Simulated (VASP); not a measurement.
## A VASP study of CdSe (Cadmoselite) (r2SCAN + rVV10): structure first, properties next

How well does r2SCAN + rVV10 reproduce what experiment finds for CdSe (Cadmoselite)? The cell is relaxed first, and properties follow on it. The steps: first try, full relaxation (r2SCAN + rVV10), second relaxation, single point with fields (r2SCAN + rVV10), bands along the symmetry lines (r2SCAN + rVV10), total and projected DOS (r2SCAN + rVV10), vibrations at Γ (r2SCAN + rVV10), independent-particle dielectric function (r2SCAN + rVV10), band structure (r2SCAN + rVV10 + SOC), bands along the symmetry lines (HSE06) and band structure (TB-mBJ). The start is a cell from a database of measured crystal structures.

Program: VASP 6.6.1. Level of theory: r2SCAN with rVV10; plane waves and PAW (Cd, Se), in the first sound run; inputs show where later runs differ. Results are calculated unless marked as measured.

Experimental background.

“PDFgetX3: A rapid and highly automatable program for processing powder diffraction data into total scattering pair distribution functions” (2012, arxiv:1211.7126) reports for CdSe, wurtzite, by X-ray total scattering PDF refinement (bulk CdSe powder, reprocessed earlier synchrotron data): lattice constant a (hexagonal a, PDFgetX3 refinement) 4.2996 Å [bulk sample; PDF refinement value without reported uncertainty; measurement temperature …]; lattice constant c (hexagonal c, PDFgetX3 refinement) 7.0113 Å [bulk sample; PDF refinement value without reported uncertainty; measurement temperature …].

Report form: the programs' logs are mostly left out.

The database entry behind the starting cell differs from later determinations by our own check (inner coordinate of an old entry), so it need not match the best structure at ambient conditions.

## 1. The starting structure

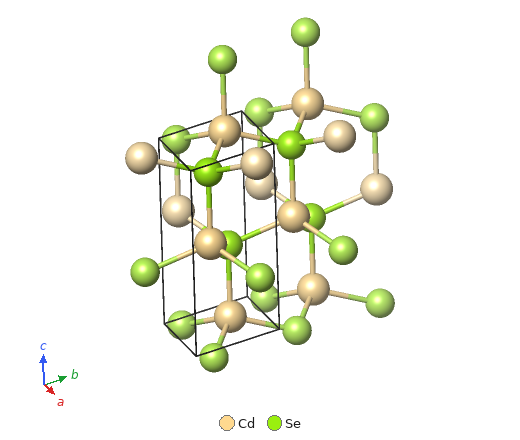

Start, viewed slightly off an axis; cadmium orange, selenium green. 1×2×1 cells are drawn. Some periodic images of atoms are drawn too.

Structure file:

```xyz
4
Lattice="4.3000 0.0000 0.0000 -2.1500 3.7239 0.0000 0.0000 0.0000 7.0200" Properties=species:S:1:pos:R:3 pbc="T T T"
Cd    0.0000    2.4826    0.0000
Cd    2.1500    1.2413    3.5100
Se    0.0000    2.4826    2.7027
Se    2.1500    1.2413    6.2127
```

## 2. First try

This run is made with a changed input; what comes of it follows.

Input file INCAR:

```
SYSTEM = CdSe
PREC = Accurate
ENCUT = 400
EDIFF = 1E-06
NELM = 95
ISMEAR = 0
SIGMA = 0.05
LREAL = .FALSE.
ALGO = Normal
METAGGA = R2SCAN
LUSE_VDW = .TRUE.
IVDW_NL = 2
BPARAM = 11.95
CPARAM = 0.0093
LASPH = .TRUE.
NBANDS = 24
LORBIT = 11
LWAVE = .FALSE.
LCHARG = .FALSE.
KPAR = 4
IBRION = 2
NSW = 30
ISIF = 3
EDIFFG = -0.01
IMIX = 1
AMIX = 2
BMIX = 1E-04
```

Input file POSCAR:

```
CdSe
1.0
    4.3000000000      0.0000000000      0.0000000000
   -2.1500000000      3.7239092363      0.0000000000
    0.0000000000      0.0000000000      7.0200000000
Cd Se
2 2
Direct
    0.3333333333      0.6666666667      0.0000000000
    0.6666666667      0.3333333333      0.5000000000
    0.3333333333      0.6666666667      0.3850000000
    0.6666666667      0.3333333333      0.8850000000
```

Input file KPOINTS:

```
Automatic mesh
0
Gamma
6 6 3
0 0 0
```

PAW data sets: Cd and Se (PBE family, release 64).

On the command line:

```
> mpirun -np 4 vasp_std
```

The job ended after 53 s (4 MPI ranks of AMD EPYC 7R43, shared host).

The run ended with an error.

VASP's message: “ERROR FEXCP: supplied Exchange-correletion table is too small, maximal index : 4301”. No number of this run is used.

The fault in the input: mixing far too strong (IMIX = 1, AMIX = 2.0 and BMIX = 0.0001). Lower AMIX to 0.4 or under and return to the default mixer.

## 3. Full relaxation (r2SCAN + rVV10)

Properties are meant for the cell that this level of theory prefers, so cell and atoms are relaxed first (ISIF = 3) until forces and stress are small; EDIFFG sets the threshold.

Changes to INCAR since step 2:

```diff
@@ -4,3 +4,3 @@
 EDIFF = 1E-06
-NELM = 95
+NELM = 100
 ISMEAR = 0
@@ -21,7 +21,4 @@
 IBRION = 2
-NSW = 30
+NSW = 60
 ISIF = 3
 EDIFFG = -0.01
-IMIX = 1
-AMIX = 2
-BMIX = 1E-04
```

POSCAR is that of step 2.

KPOINTS is that of step 2.

On the command line:

```
> mpirun -np 4 vasp_std
```

Wall time 7.9 min (4 MPI ranks); peak memory 1.3 GiB; 31 min of CPU time.

The gap is read on the k-mesh alone, so it is an upper bound where the band edges lie off the mesh. The PAW data sets were made with PBE, which is usual practice but a small mismatch for other functionals. The run keeps the 12 symmetry operations of its start, so it cannot find a distortion of lower symmetry.

The steps of the relaxation:

```tsv
step	energy less that of the first step (eV)	largest force (eV/Å)	pressure (GPa)	volume (Å³)
1	0.0000	0.2896	0.73	112.41
2	-0.0177	0.0420	-0.42	114.49
3	-0.0183	0.0806	-0.26	114.18
4	-0.0198	0.0390	0.04	113.53
5	-0.0199	0.0283	0.12	113.37
6	-0.0210	0.0249	0.11	113.40
7	-0.0225	0.0105	0.06	113.48
8	-0.0225	0.0074	-0.09	113.79
9	-0.0226	0.0025	-0.01	113.63
```

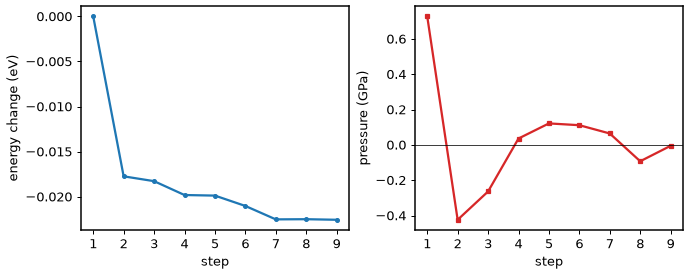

Energy and pressure along the relaxation.

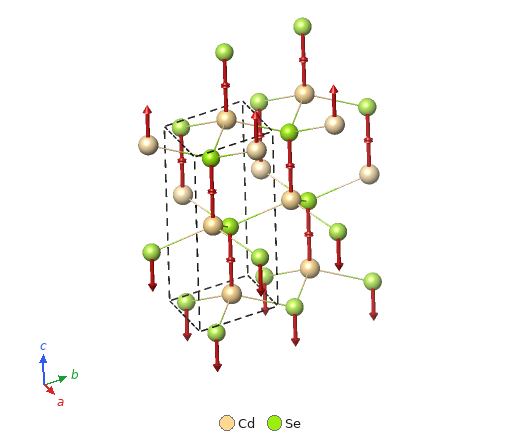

Displacements in the relaxation, exaggerated, measured against the changing cell; the longest in the cell stands for 0.03 Å. 1×2×1 cells are drawn. Some periodic images of atoms are drawn too.

```tsv
conventional cell, symmetrised	before	after	change
a (Å)	4.300	4.316	+0.4 %
b (Å)	4.300	4.316	+0.4 %
c (Å)	7.020	7.045	+0.4 %
volume (Å³/atom)	28.10	28.41	+1.1 %
```

The atoms that moved most (Å, as changes of fractional coordinates times the final cell):

```tsv
atom	dx	dy	dz	length
Cd1	0.000	0.000	0.033	0.033
Se3	0.000	0.000	-0.033	0.033
Se4	0.000	0.000	-0.033	0.033
Cd2	0.000	0.000	0.033	0.033
```

Final coordinates:

```xyz
4
Lattice="4.3156 0.0000 0.0000 -2.1578 3.7374 0.0000 0.0000 0.0000 7.0446" Properties=species:S:1:pos:R:3 pbc="T T T"
Cd    0.0000    2.4916    0.0330
Cd    2.1578    1.2458    3.5554
Se    0.0000    2.4916    2.6791
Se    2.1578    1.2458    6.2015
```

A gap read on the k-mesh alone can miss the band edges.

Numbers from this step:

```
electrons                       : 36
bands                           : 24
irreducible k-points            : 14
symmetry operations             : 12
free energy (TOTEN)             : -70.6305 eV
Fermi energy                    : 0.7775 eV
pressure                        : -0.005465 GPa
metallic                        : no
valence top at k                : 0, 0, 0
conduction bottom at k          : 0, 0, 0
least direct gap at k           : 0, 0, 0
SCF cycles over all ionic steps : 65
gap on the k-mesh               : 1.074 eV
least direct gap on the k-mesh  : 1.074 eV
```

It ends with a largest force of 0.002 eV/Å and a pressure of -0.01 GPa. The volume lies +1.1 % from that of the database's start.

## 4. Second relaxation

The basis stayed that of the start cell while the cell moved. A rerun from the cell reached resets it; the error of the finite cutoff stays.

INCAR is that of step 3.

Input file POSCAR:

```
CdSe
1.0
    4.3156289234      0.0000000000      0.0000000000
   -2.1578144617      3.7374442810      0.0000000000
    0.0000000000      0.0000000000      7.0446329691
Cd Se
2 2
Direct
    0.3333333333      0.6666666667      0.0046907969
    0.6666666667      0.3333333333      0.5046907969
    0.3333333333      0.6666666667      0.3803092031
    0.6666666667      0.3333333333      0.8803092031
```

KPOINTS is that of step 3.

On the command line:

```
> mpirun -np 4 vasp_std
```

The job ended after 78 s (4 MPI ranks; peak memory 1.3 GiB).

Little changed from the start: no atom moved by 0.005 Å and no cell edge by 0.1 %.

This step gave:

| Property | Result |
| --- | --- |
| free energy (TOTEN) | -70.6334 eV |
| Fermi energy | 0.7777 eV |
| pressure | 0.01190 GPa |
| SCF cycles over all ionic steps | 14 |
| gap on the k-mesh | 1.075 eV |
| least direct gap on the k-mesh | 1.075 eV |

It ends with a largest force of 0.002 eV/Å and a pressure of 0.01 GPa. The volume moved by under 0.01 %: the run met its threshold at the first step.

## 5. Single point with fields (r2SCAN + rVV10)

A single point on the relaxed cell gives a clean self-consistent state, with density, ELF and potential written out.

Changes to INCAR since step 4:

```diff
@@ -18,7 +18,5 @@
 LWAVE = .FALSE.
-LCHARG = .FALSE.
-KPAR = 4
-IBRION = 2
-NSW = 60
-ISIF = 3
-EDIFFG = -0.01
+LCHARG = .TRUE.
+ISIF = 2
+LELF = .TRUE.
+LVHAR = .TRUE.
```

POSCAR is that of step 4.

KPOINTS is that of step 4.

On the command line:

```
> mpirun -np 4 vasp_std
```

The job ended after 43 s (4 MPI ranks; peak memory 0.65 GiB; 2.8 min of CPU time).

Numbers from this step:

| Property | Result |
| --- | --- |
| SCF cycles | 14 |

Valence electrons inside each PAW sphere by angular momentum. Sphere charges, by row:

```tsv
atom	s (e)	p (e)	d (e)	tot (e)
Cd1	0.419	0.302	9.567	10.29
Cd2	0.419	0.302	9.567	10.29
Se3	1.437	2.444	0.021	3.902
Se4	1.437	2.444	0.021	3.902
```

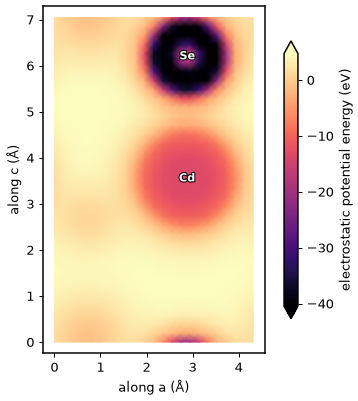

Electrostatic potential energy in the ac plane at fractional y = 0.333, with atoms of Cd and Se within 0.2 Å of it. With pseudopotentials it is smooth inside the atoms' cores, unlike the true potential.

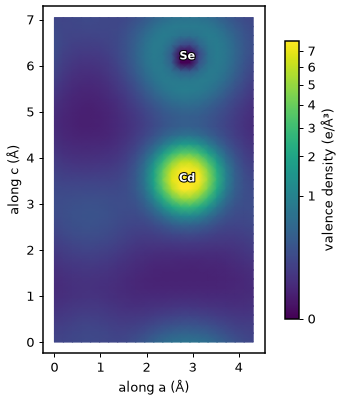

Valence density in the ac plane at fractional y = 0.333, with atoms of Cd and Se within 0.2 Å of it. It is the smooth field of the valence electrons, not physical close to the nuclei. The colour scale is stretched toward low values.

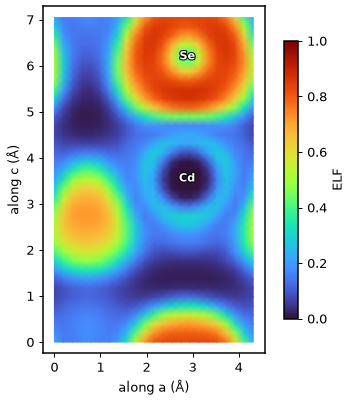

ELF in the ac plane at fractional y = 0.333, with atoms of Cd and Se within 0.2 Å of it. It is the smooth field of the valence electrons, not physical close to the nuclei.

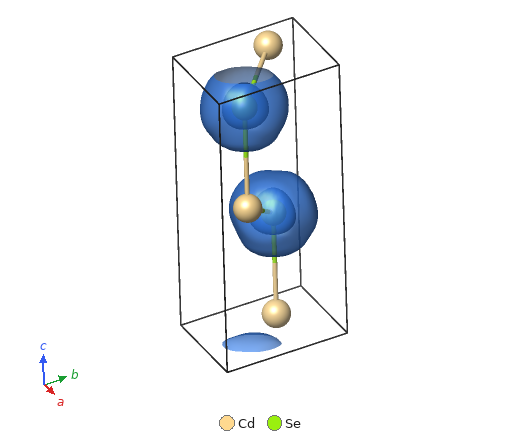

Surface of ELF = 0.8.

In this run the pressure is 0.01 GPa, small enough to go on.

## 6. Bands along the symmetry lines (r2SCAN + rVV10)

Levels along the symmetry lines show where the bands peak and cross; KPOINTS_OPT computes them in the converged potential.

Changes to INCAR since step 5:

```diff
@@ -15,8 +15,6 @@
 LASPH = .TRUE.
-NBANDS = 24
+NBANDS = 32
 LORBIT = 11
 LWAVE = .FALSE.
-LCHARG = .TRUE.
-ISIF = 2
-LELF = .TRUE.
-LVHAR = .TRUE.
+LCHARG = .FALSE.
+KPAR = 4
```

POSCAR is that of step 5.

KPOINTS is that of step 5.

Input file KPOINTS_OPT:

```
Line mode
16
Line-mode
Reciprocal
  0.00000000   0.00000000   0.00000000 GAMMA
  0.50000000   0.00000000   0.00000000 M

  0.50000000   0.00000000   0.00000000 M
  0.33333333   0.33333333   0.00000000 K

  0.33333333   0.33333333   0.00000000 K
  0.00000000   0.00000000   0.00000000 GAMMA

  0.00000000   0.00000000   0.00000000 GAMMA
  0.00000000   0.00000000   0.50000000 A

  0.00000000   0.00000000   0.50000000 A
  0.50000000   0.00000000   0.50000000 L

  0.50000000   0.00000000   0.50000000 L
  0.33333333   0.33333333   0.50000000 H

  0.33333333   0.33333333   0.50000000 H
  0.00000000   0.00000000   0.50000000 A

  0.50000000   0.00000000   0.50000000 L
  0.50000000   0.00000000   0.00000000 M

  0.33333333   0.33333333   0.00000000 K
  0.33333333   0.33333333   0.50000000 H
```

On the command line:

```
> mpirun -np 4 vasp_std
```

It took 4.3 min on 4 MPI ranks; peak memory 1.3 GiB.

Spin-orbit coupling is off here; it would split degenerate levels, and it lifts a valence top of Se p states by about 0.1 eV.

This step gave:

- SCF cycles: 15
- bands: 32
- Fermi energy: 0.7878 eV
- pressure: -8.38e-5 GPa
- least gap on mesh and path: 1.075 eV
- least direct gap on mesh and path: 1.075 eV

The electronic bands at the labelled points (eV, zero at the valence-band top; v1 is the highest filled band, c1 the lowest empty one):

```tsv
point	v4	v3	v2	v1	c1	c2	c3	c4
Γ	-0.76	-0.05	0.00	0.00	1.07	2.62	6.35	6.35
M	-2.67	-1.87	-1.34	-0.76	3.63	3.65	5.00	6.55
K	-3.09	-1.89	-1.89	-1.70	4.42	5.22	5.22	7.21
Γ	-0.76	-0.05	0.00	0.00	1.07	2.62	6.35	6.35
A	-0.40	-0.40	-0.40	-0.40	2.78	2.78	6.23	6.23
L	-1.37	-1.37	-1.35	-1.35	3.28	3.28	5.23	5.23
H	-2.47	-2.47	-1.13	-1.13	4.18	4.18	6.02	6.02
A	-0.40	-0.40	-0.40	-0.40	2.78	2.78	6.23	6.23
jump to L	-1.37	-1.37	-1.35	-1.35	3.28	3.28	5.23	5.23
M	-2.67	-1.87	-1.34	-0.76	3.63	3.65	5.00	6.55
jump to K	-3.09	-1.89	-1.89	-1.70	4.42	5.22	5.22	7.21
H	-2.47	-2.47	-1.13	-1.13	4.18	4.18	6.02	6.02
```

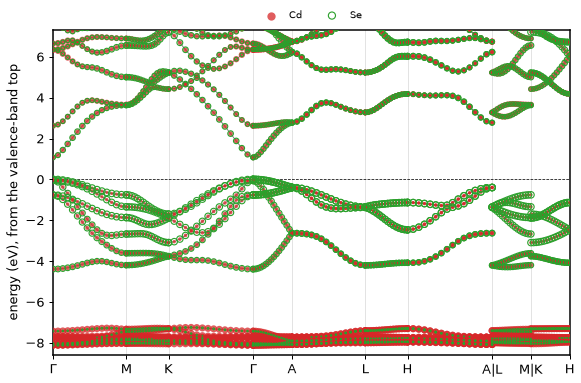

Electronic bands along the path; dots are coloured as in the legend, and their area grows with the weight.

The path finds the gap of the mesh within 0.02 eV, so the mesh comes close to both band edges.

## 7. Total and projected DOS (r2SCAN + rVV10)

Here the states are counted by energy and projected on the atoms. The mesh is finer than in the run before.

Changes to INCAR since step 6:

```diff
@@ -5,3 +5,3 @@
 NELM = 100
-ISMEAR = 0
+ISMEAR = -5
 SIGMA = 0.05
@@ -20 +20,2 @@
 KPAR = 4
+NEDOS = 2001
```

POSCAR is that of step 6.

Input file KPOINTS:

```
Automatic mesh
0
Gamma
9 9 5
0 0 0
```

On the command line:

```
> mpirun -np 4 vasp_std
```

Wall time 2.4 min (4 MPI ranks); peak memory 1.4 GiB; 9.7 min of CPU time.

This step gave:

| Property | Result |
| --- | --- |
| irreducible k-points | 36 |
| free energy (TOTEN) | -70.6386 eV |
| Fermi energy | 0.5613 eV |
| pressure | -0.008801 GPa |
| gap on the k-mesh | 1.076 eV |
| least direct gap on the k-mesh | 1.076 eV |

The density of states has structure finer than the step of the table below, so its rows give means over 1 eV, whole bins alone (the curve runs from -6.97 to 6.91 eV). Peaks (eV: height): total -4.0: 8.02, -1.4: 5.86, -1.1: 7.03, 6.8: 7.11; Se p -4.0: 2.28, -1.9: 1.62, -1.4: 2.55, -1.1: 3.25; Cd s -4.0: 1.62, 3.9: 0.689, 5.5: 0.413; Cd d -4.0: 0.192, -1.4: 0.313, -1.1: 0.422, 6.8: 0.196.

States under -7.0 eV and over 6.9 eV are left out, among them most of the Cd d (centred near -7.8 eV) states. Table of density of states by energy, zero at the valence-band top; means over each step; values in states/eV/cell:

```tsv
energy (eV)	total	Se p	Cd s	Cd d
-5	0	0	0	0
-4	2.67	0.754	0.507	0.0862
-3	1.36	0.423	0.141	0.0725
-2	3.07	1.20	0.0756	0.147
-1	4.35	2.00	0.0256	0.274
0	0.519	0.265	4.1e-4	0.0447
1	0.00209	2.7e-4	4.6e-4	0
2	0.0901	0.0149	0.0180	8.7e-4
3	1.04	0.133	0.201	0.0102
4	2.52	0.307	0.495	0.0430
5	1.81	0.243	0.183	0.0554
6	2.42	0.294	0.169	0.0681
```

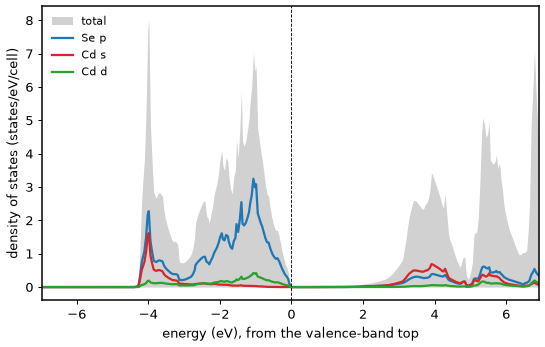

Density of states, plotted against energy.

The gap on this mesh is 1.08 eV. In the top eV of the valence band the largest shares in the PAW spheres are Se p 48 % and Cd d 7 %. The rest lies in smaller channels or between the spheres.

## 8. Vibrations at Γ (r2SCAN + rVV10)

Zone-centre modes test whether the atoms sit at a minimum within this cell. IBRION = 6 takes the force constants from differences of forces between displaced cells, so the forces must be tight.

Input file INCAR:

```
SYSTEM = CdSe
PREC = Accurate
ENCUT = 400
EDIFF = 1E-08
NELM = 100
ISMEAR = 0
SIGMA = 0.05
LREAL = .FALSE.
ALGO = Normal
METAGGA = R2SCAN
LUSE_VDW = .TRUE.
IVDW_NL = 2
BPARAM = 11.95
CPARAM = 0.0093
LASPH = .TRUE.
NBANDS = 24
LORBIT = 11
LWAVE = .FALSE.
LCHARG = .FALSE.
KPAR = 4
IBRION = 6
NFREE = 2
POTIM = 0.015
ISIF = 2
NSW = 1
```

POSCAR is that of step 7.

Input file KPOINTS:

```
Automatic mesh
0
Gamma
6 6 3
0 0 0
```

On the command line:

```
> mpirun -np 4 vasp_std
```

The job ended after 15 min (4 MPI ranks; peak memory 1.7 GiB; 60 min of CPU time).

The last energy, forces, stress and levels in OUTCAR belong to the last displaced cell, not to the cell of POSCAR.

Numbers from this step:

```yaml
bands: 24
irreducible_k_points: 14
pressure_of_the_cell: 0.005821 GPa
largest_force_of_the_cell: 0.002285 eV/Å
```

Transverse limit, no LO-TO splitting. Modes at Γ, with each element's share of the kinetic energy:

```tsv
mode	frequency (cm⁻¹)	symmetry	Cd %	Se %
1	-0.3	acoustic	59	41
2	-0.2	acoustic	59	41
3	-0.2	acoustic	59	41
4	30.0	E2	65	35
5	30.0	E2	65	35
6	124.5	B	85	15
7	167.9	A1	41	59
8	171.8	E1	41	59
9	171.8	E1	41	59
10	175.9	E2	35	65
11	175.9	E2	35	65
12	190.4	B	15	85
```

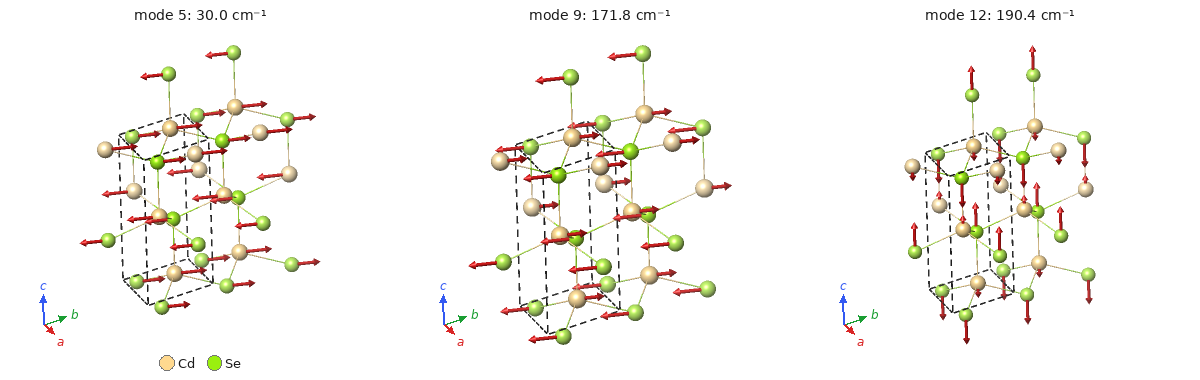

Displacement patterns of modes 5, 9 and 12 at Γ; arrows are exaggerated. 1×2×1 cells are drawn. Some periodic images of atoms are drawn too.

The three acoustic modes lie within 0.3 cm⁻¹ of zero, and all others are real. By the characters of their eigenvectors the optical modes sort into (cm⁻¹) Raman active: E2 30, A1 168, E1 172, E2 176; infrared active: A1 168, E1 172; silent: B 125, B 190. B labels carry no number here, since it depends on the setting of the axes.

## 9. Independent-particle dielectric function (r2SCAN + rVV10)

LOPTICS sums transitions from filled to empty bands. The mesh is finer than in the run before. NBANDS is raised for it.

Input file INCAR:

```
SYSTEM = CdSe
PREC = Accurate
ENCUT = 400
EDIFF = 1E-06
NELM = 100
ISMEAR = 0
SIGMA = 0.05
LREAL = .FALSE.
ALGO = Normal
METAGGA = R2SCAN
LUSE_VDW = .TRUE.
IVDW_NL = 2
BPARAM = 11.95
CPARAM = 0.0093
LASPH = .TRUE.
NBANDS = 50
LORBIT = 11
LWAVE = .FALSE.
LCHARG = .FALSE.
KPAR = 4
LOPTICS = .TRUE.
NEDOS = 1500
CSHIFT = 0.1
```

POSCAR is that of step 8.

Input file KPOINTS:

```
Automatic mesh
0
Gamma
9 9 5
0 0 0
```

On the command line:

```
> mpirun -np 4 vasp_std
```

It took 3 min on 4 MPI ranks; peak memory 1.5 GiB; 12 min of CPU time.

These are independent-particle spectra without excitons or local fields, and fine structure depends on the mesh and on CSHIFT.

This step gave:

| Quantity | Value |
| --- | --- |
| SCF cycles | 14 |
| bands | 50 |
| irreducible k-points | 36 |
| Fermi energy | 0.7598 eV |
| pressure | -0.01745 GPa |
| gap on the k-mesh | 1.075 eV |
| least direct gap on the k-mesh | 1.075 eV |

The imaginary dielectric function has structure finer than the step of the table below, so its rows give means over 1 eV, whole bins alone (the curve runs from 0 to 25.0 eV). Peaks (eV: height): xx 1.9: 2.98, 3.4: 5.14, 4.1: 8.25, 5.1: 9.05, 5.4: 7.62, 6.6: 8.42, 7.8: 7.03; zz 2.0: 3.82, 3.3: 3.91, 4.1: 8.58, 4.5: 11.4, 4.9: 10.2, 6.8: 8.56, 7.9: 7.56.

Imaginary dielectric function against photon energy; means over each step:

```tsv
photon energy (eV)	xx	zz
1	0.809	0.823
2	1.45	1.46
3	2.72	2.59
4	5.30	5.69
5	7.04	7.53
6	6.58	5.97
7	6.79	6.85
8	5.26	5.29
9	2.71	2.63
10	1.77	1.94
11	1.40	1.30
12	1.07	1.04
13	0.767	0.836
14	0.768	0.774
15	0.748	0.784
16	0.656	0.642
17	0.497	0.468
18	0.512	0.452
19	0.377	0.369
20	0.421	0.414
21	0.385	0.423
22	0.377	0.408
23	0.313	0.302
24	0.281	0.277
```

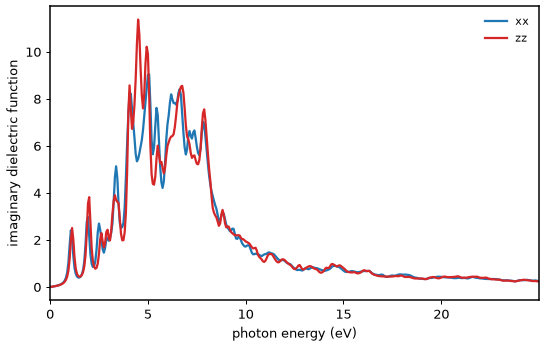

Imaginary dielectric function against photon energy.

Table of real dielectric function by photon energy:

```tsv
photon energy (eV)	xx	zz
0	6.74	6.79
2	5.78	6.33
4	9.29	11.4
6	4.55	3.57
8	-2.80	-2.95
10	-1.15	-1.18
12	-0.590	-0.528
14	0.0383	0.208
16	0.177	0.186
18	0.294	0.264
20	0.410	0.497
22	0.422	0.407
24	0.513	0.515
```

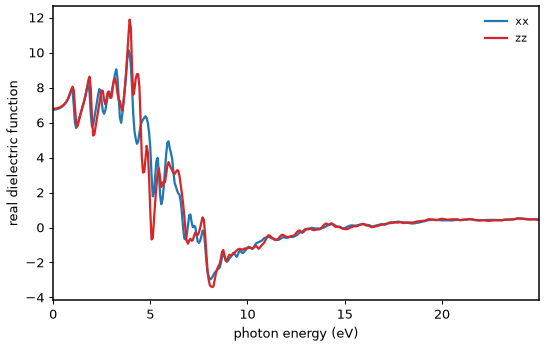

Real dielectric function, plotted against photon energy.

The mean of ε2 over directions passes 5 % of its top at 0.88 eV, against a least direct gap of 1.08 eV on this mesh; what lies under the gap is the tail of the broadening by CSHIFT.

(Continued in part 2 of 2.)

[Lines on the potential files, build, host, timing and source positions are cut from VASP's logs without a mark.]

[Logs are printed without paths, hosts, clocks, repeated set-up lines and the standing remarks that a program may print on its own settings, such as how far it seeks lower states.]

[Hosts, paths, dates, database ids (printed as entryN), source tags and the programs' standing remarks are cut or masked in the printed files.]

[A measured line is paired with the nearest computed mode of its activity, which favours agreement.]

[In band tables of VASP the shares of atoms and orbitals are scaled to a sum of 1 inside the atoms' spheres.]
